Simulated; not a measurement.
## Single-point calculation of BH₂BrO₂

The run: single-point calculation of BH₂BrO₂. Method and program: RHF-CCSD(T), frozen core/def2-TZVPP.

The geometry comes from this level: PBE0-D4/def2-TZVP.

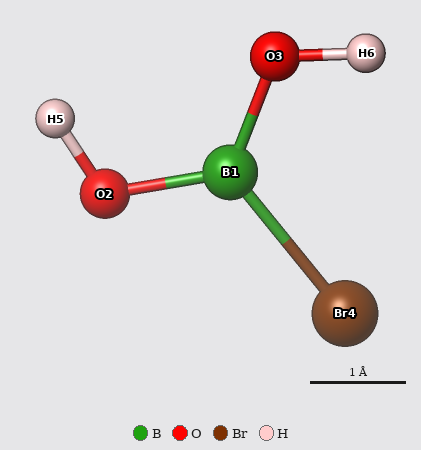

Fig. 1: The input geometry (ball-and-stick view, seen at a tilt; atoms are numbered from 1 in the order of the input). Bond lengths as drawn: B–Br 1.94 Å, B–O 1.35 Å and H–O 0.96 Å.

## The input
```yaml
crystal:
  periodic: [false, false, false]
  atoms:
    - {symbol: B, position_ang: [-0.369702, -0.671935, -0.292915]}
    - {symbol: O, position_ang: [-0.466054, -0.174213, -1.540491]}
    - {symbol: O, position_ang: [0.802802, -1.147443, 0.189732]}
    - {symbol: Br, position_ang: [-1.969309, -0.687538, 0.798321]}
    - {symbol: H, position_ang: [0.373982, -0.205475, -2.009554]}
    - {symbol: H, position_ang: [0.745679, -1.474844, 1.090076]}
basis:
  gaussian: {orbitals: def2-TZVPP}
correlation: {method: ccsd_t}
```

Machine: 4 threads of Intel Xeon @ 2.50GHz, 180 GiB of memory available, shared host.

Run as:
```bash
dft run in.yaml --threads 4 --pin off --events-out ev --progress --plain --max-ram 9574MiB
```

## What the program printed
```
Functional definition: HF
  name "HF"
  cite "Fock, Z. Phys. 61, 126 (1930) doi:10.1007/BF01340294"
  parent pbe
  exchange = exact_x
  correlation = 0
1097 factors; integrals over basis functions are off by at most 6.7e-4 eV
mean field evaluation 1: about -74779.4915 eV, gradient 4.4e1 eV
mean field evaluation 2: about -74779.6472 eV, gradient 4.4e1 eV
mean field evaluation 4: about -74783.0500 eV, gradient 2.7e0 eV
mean field evaluation 8: about -74783.0851 eV, gradient 2.1e-1 eV
mean field evaluation 16: about -74781.8256 eV, gradient 2.7e1 eV
mean field -74783.08527735 eV, -2748.2276941467 hartree, gradient 1.4e-6 eV, S^2 0.000000; 0 other end points of the search recorded, 0 dependent functions left out
12 core orbitals not correlated: weight in the atoms' cores, before any rotation towards them, 1.000 or more for the frozen orbitals, at most 0.000 for the correlated occupied ones
reference -74783.08527735 eV, -2748.2276941467 hartree; 17, 17 occupied and 140, 140 virtual orbitals, 1097 factors
second order -23.08880510 eV of doubles, -0.00000000 eV of singles
cycle   1  -22.82075153 eV  change    2.7e-1 eV  update   9.2e-2
cycle   2  -23.29190042 eV  change   -4.7e-1 eV  update   2.5e-2
cycle   3  -23.38479748 eV  change   -9.3e-2 eV  update   1.3e-2
cycle   4  -23.36774381 eV  change    1.7e-2 eV  update   3.0e-3
cycle   5  -23.36788778 eV  change   -1.4e-4 eV  update   1.3e-3
cycle   6  -23.36829352 eV  change   -4.1e-4 eV  update   3.2e-4
cycle   7  -23.36802226 eV  change    2.7e-4 eV  update   1.1e-4
cycle   8  -23.36798485 eV  change    3.7e-5 eV  update   3.1e-5
```

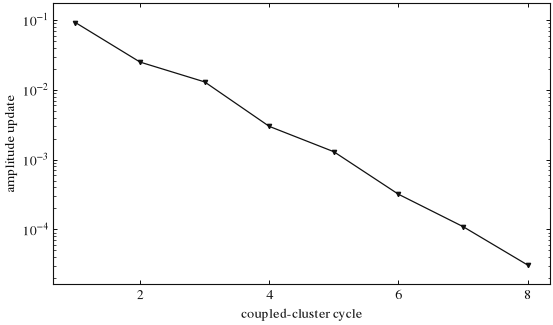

Fig. 2: Convergence of the coupled-cluster equations: amplitude update against the coupled-cluster cycle. The residual falls at every step.

```
perturbative correction -0.84180098 eV, -0.0309356153 hartree
Total energy: -74807.29506317 eV, -2749.1173873658 hartree
```

## Results in brief

- outcome: converged
- total energy: −74807.2951 eV
- mean-field energy: −74783.0853 eV
- CCSD correlation: −23.3680 eV
- (T) correction: −0.8418 eV
- T1 diagnostic: 0.010
- SCF solution under orbital rotations: stable
- wall time: 49 s (CPU time 3.1 min)
- peak memory: 1.6 GiB
